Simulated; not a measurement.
Run report: BN (charge −0.5), single-point calculation

- system: BN (4 atoms in the cell, total charge −0.5)
- method: DFT PBE, scalar-relativistic, plane waves, PAW, no spin polarisation

The structure derives from a Materials Project entry. Figures and captions count atoms from 1; the log counts them from 0 in places.

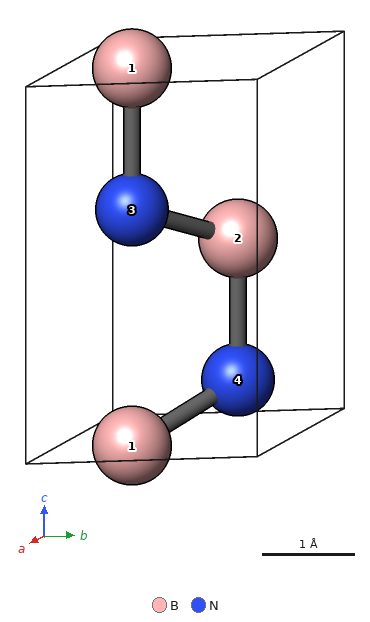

Figure 1. The input geometry (ball-and-stick view of the cell of the calculation, seen slightly off an axis; atoms are numbered from 1 in the order of the input). Near neighbours in the crystal (not all of them lie inside the picture): B has 4 N at 1.57 to 1.58 Å; N has 4 B at 1.57 to 1.58 Å.

## Input file
```yaml
crystal:
  lattice:
    - [2.5539396017, 0.0, 0.0]
    - [-1.2769698009, 2.2117765748, 0.0]
    - [0.0, 0.0, 4.226855]
  atoms:
    - { symbol: B, position: [0.66666667, 0.33333333, 0.999724] }
    - { symbol: B, position: [0.33333333, 0.66666667, 0.499724] }
    - { symbol: "N", position: [0.66666667, 0.33333333, 0.625276] }
    - { symbol: "N", position: [0.33333333, 0.66666667, 0.125276] }
total_charge: -0.5
basis:
  ecutwfc: 420
  fft_grid_basis: typed
kpoints:
  mp_grid: { grid: [12, 12, 8] }
hamiltonian:
  xc: pbe
scf:
  occupations: { method: gaussian, width: 0.05 }
output:
  forces: true
  stress: true
  eigenvalues: true
  bader: true
  write_density: true
  volumetric_format: npy
```

Launch command:
```bash
dft run input.yaml --threads 1 --pin off --max-ram 2560MiB --backend cpu --events-out ev --progress --plain --runs-dir out
```

## Log
```
Engine: dft, aarch64-unknown-linux-gnu
Pseudopotentials: kind: paw
Pseudopotential: B, paw, valence charge 3, recommended cutoff 420 eV (normal), B.paw
Pseudopotential: N, paw, valence charge 5, recommended cutoff 420 eV (normal), N.paw
Functional definition: PBE
  parameter kappa = 0.804
  parameter beta = 0.06672455060314922
  exchange = pbe_x(kappa = kappa, mu = beta*pi^2/3)
  correlation = pbe_c(beta = beta)
Crystal: 4 atoms, lattice volume = 23.876 Å³
Basis set: ecut = 420 eV, 465 PW (Γ), exchange–correlation on 36×36×60 points (8 copies of the dense FFT grid, shifted against one another)
Bands: 13, of which v1, the nominal top of the filled ones, is band 8 counted from 1 (7 counted from 0)
Symmetry: 12 space group operations
Space group: P63mc (ITA 186), of the structure as read, at distance tolerance 2.9e-5 Å
k-points: 95 of 1152 (time reversal used)
Non-local potential: B, projectors of the file, l = 0: 2, l = 1: 2, l = 2: 1
Non-local potential: N, projectors of the file, l = 0: 2, l = 1: 2, l = 2: 1
PAW form: soft (Blöchl's): semilocal exchange-correlation on the pseudo side does not see the compensation charge
PAW one-centre angular grid: B, 110 points (default); XC on 64 Gauss nodes
PAW one-centre angular grid: N, 110 points (default); XC on 64 Gauss nodes
Initial density: superposition of atomic densities (neutral atoms scaled as one to the charged cell's electrons: chi_scale 0, normalization atom), corrected by the library's trained network
Initial wavefunctions: pseudopotential atomic-orbital guess
Functional: x = pbe(κ = 0.804, μ = 0.2195149727645171), c = pbe(β = 0.06672455060314922)
SCF iter   1: F=—  HF=-1075.850103 eV  |F-HF|=—  |Δ(HF+E_count)|=         —  Δρ=5.35e-2  dr2=5.90e-1  ethr=1.77e-3  ⟨swp⟩=5.6  Hψ=6567  notcnv=0
preconditioner: auto → none  [metal: Δε(μ)=0.051 eV  Ē_g=17.668 eV  σ=0.050 eV  W_gap=0.44  n_scr=2 (ndim 8)  ℏωp=30.9 eV  f_vac=0.000  D(μ)=0.63/eV (n_scr^D=2)  sad-step TF]
SCF iter   2: F=—  HF=-1075.683391 eV  |F-HF|=—  |Δ(HF+E_count)|=   1.67e-1  Δρ=1.60e-2  dr2=5.87e-2  ethr=1.77e-3  ⟨swp⟩=2.9  Hψ=3013  notcnv=0  defer=60
SCF iter   3: F=—  HF=-1075.677679 eV  |F-HF|=—  |Δ(HF+E_count)|=   5.71e-3  Δρ=4.55e-3  dr2=3.53e-3  ethr=3.56e-4  ⟨swp⟩=2.7  Hψ=2263  notcnv=0  defer=60
SCF iter   4: F=—  HF=-1075.678783 eV  |F-HF|=—  |Δ(HF+E_count)|=   1.10e-3  Δρ=3.84e-4  dr2=1.54e-5  ethr=2.14e-5  ⟨swp⟩=2.2  Hψ=1955  notcnv=0  defer=60
SCF iter   5: F=—  HF=-1075.678797 eV  |F-HF|=—  |Δ(HF+E_count)|=   1.46e-5  Δρ=4.22e-5  dr2=1.55e-7  ethr=9.32e-8  ⟨swp⟩=2.6  Hψ=2023  notcnv=0  defer=60
SCF iter   6: F=-1075.678797 eV  HF=-1075.678797 eV  |F-HF|=4.77e-10  |Δ(HF+E_count)|=   1.69e-7  Δρ=7.18e-6  dr2=5.54e-9  ethr=6.06e-10  ⟨swp⟩=7.4  Hψ=6008  notcnv=0
SCF 1 converged in 6 iterations: F = -1075.678797 eV  dr2 = 5.54e-9
  greatest PAW one-centre occupation: 0.793 electrons in one spin orbital (limit 2), on the N atom at site 2 (counted from 0), in its partial waves of l = 0
SCF converged after 6 iterations
Free energy (F): -1075.678797 eV
Harris-Foulkes:  -1075.678797 eV  (|F-HF|=4.77e-10)
Internal energy: -1075.677537 eV  (E = F + TS)
E sigma→0 (E₀):  -1075.678167 eV
Entropy (-TS):   -0.001261 eV (-0.315 meV/atom)
Fermi energy:    17.844465 eV
--- Per-component energies (eV) ---
  E_band       = 57.164941
  E_kinetic    = 383.143350
  E_local      = -353.414803  (includes V_loc(G=0)·N_el)
  E_nonlocal   = 114.963548
  E_hartree    = 98.932458
  E_xc         = -192.684553
  E_vxc        = -240.077834  (∫ρ·V_xc dr)
  E_paw        = -413.286296  (= ΣΔE_a)
  E_vpaw       = -45.314598  (= ΣTr[D̂ρ^β])
  E_aug_tail   = 0.000203  (compensation charges beyond the density's cutoff)
  E_ewald      = -713.331445
  E_smearing   = -0.001261  (= −TS)
  E_closure    = 0.000000  (closes the sum)
  E_deformation_potential = -10.279820  (in the stress; not in F)
  Σ components = -1075.678797   (vs F -1075.678797, Δ=0.00e0)
--- Forces (eV/Å), atoms counted from 1 ---
  atom   1  B      0.00000000     0.00000000    -1.11467416
  atom   2  B     -0.00000000    -0.00000000    -1.11467416
  atom   3  N      0.00000000    -0.00000000     1.11473460
  atom   4  N     -0.00000000     0.00000000     1.11473460
  max |Σ_I F_I| component: 1.21e-4 eV/Å
--- Stress (GPa, compression-positive) ---
       -8.372921      -0.000000       0.000000
       -0.000000      -8.372921       0.000000
        0.000000       0.000000      -5.111623
  P = ⅓ Tr σ = -7.2858 GPa (-72.858 kbar)
--- Band table (eV; the first three rows and the last of 95) ---
  k-point 0: bands = ["-9.3131", "-5.1884", "0.1495", "8.9296", "8.9296", "10.7745", "11.0289", "11.0289", "19.3622", "19.3622", "19.5220", "20.3617", "21.5030"]
  k-point 1: bands = ["-9.2202", "-5.5250", "0.6513", "8.9952", "8.9952", "10.2485", "10.9287", "10.9287", "19.4737", "19.4737", "19.7614", "20.3615", "21.6096"]
  k-point 2: bands = ["-8.9426", "-6.2757", "1.8917", "8.9176", "9.1871", "9.1871", "10.6567", "10.6567", "19.7944", "19.7944", "20.1544", "20.3629", "22.0611"]
  k-point 94: bands = ["-3.8843", "-3.8843", "2.2242", "2.2242", "3.3170", "3.3170", "8.0238", "8.0238", "20.2253", "20.2253", "21.0070", "21.0070", "25.3094"]
--- Bader charges: 4 sites ---
  site symbol  charge [e]  shift [e]
     0      B      2.0503     0.0003
     1      B      2.0503     0.0003
     2      N     -2.3003     0.0003
     3      N     -2.3003     0.0003
  estimated error of the sums over rays = 5.1e-4 e
```

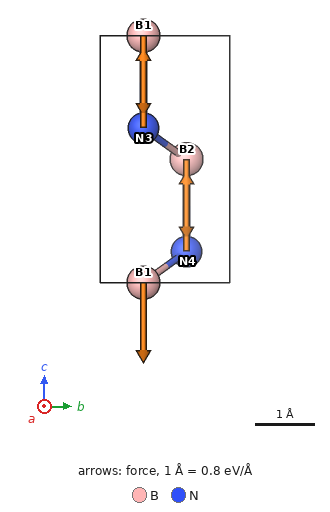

Figure 2. Forces on the atoms as orange arrows (ball-and-stick view of the cell of the calculation, along the a axis; atoms are numbered from 1 in the order of the input). The largest act on N3, N4 (1.11 eV/Å); B1, B2 (1.11 eV/Å). The geometry is not a stationary point of this energy.

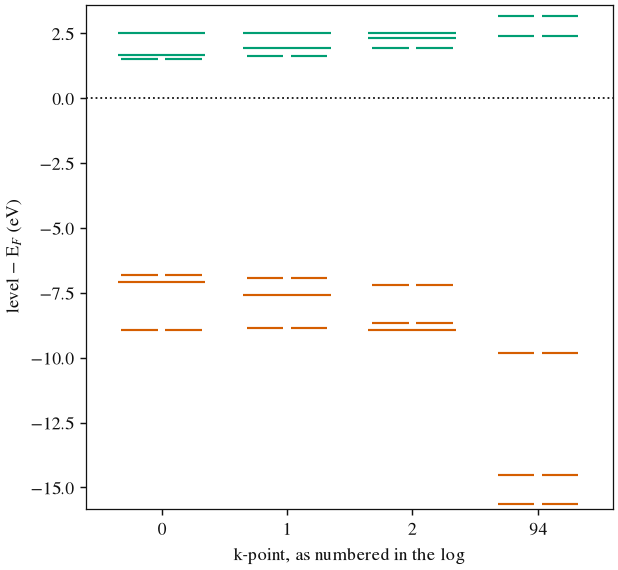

Figure 3. Kohn–Sham levels near the Fermi level (dotted) at the few k-points that the log prints; levels within 0.02 eV of each other stand side by side. The system is metallic on the full mesh.

## Results in brief

| quantity | value |
| --- | --- |
| outcome | converged |
| space group (tolerance 0.01 Å) | P6₃mc (186) |
| electrons treated | 16.500 |
| free energy | −1075.6788 eV |
| Fermi energy | 17.844 eV |
| gap on the k-point mesh | none (metallic) |
| pressure | −7.29 GPa |
| largest force (length of the vector) | 1.115 eV/Å |
| hardware | 1 thread of Arm Neoverse V1, 24 GiB of memory available, shared host |
| wall time | 37 s |
| peak memory | 0.3 GiB |
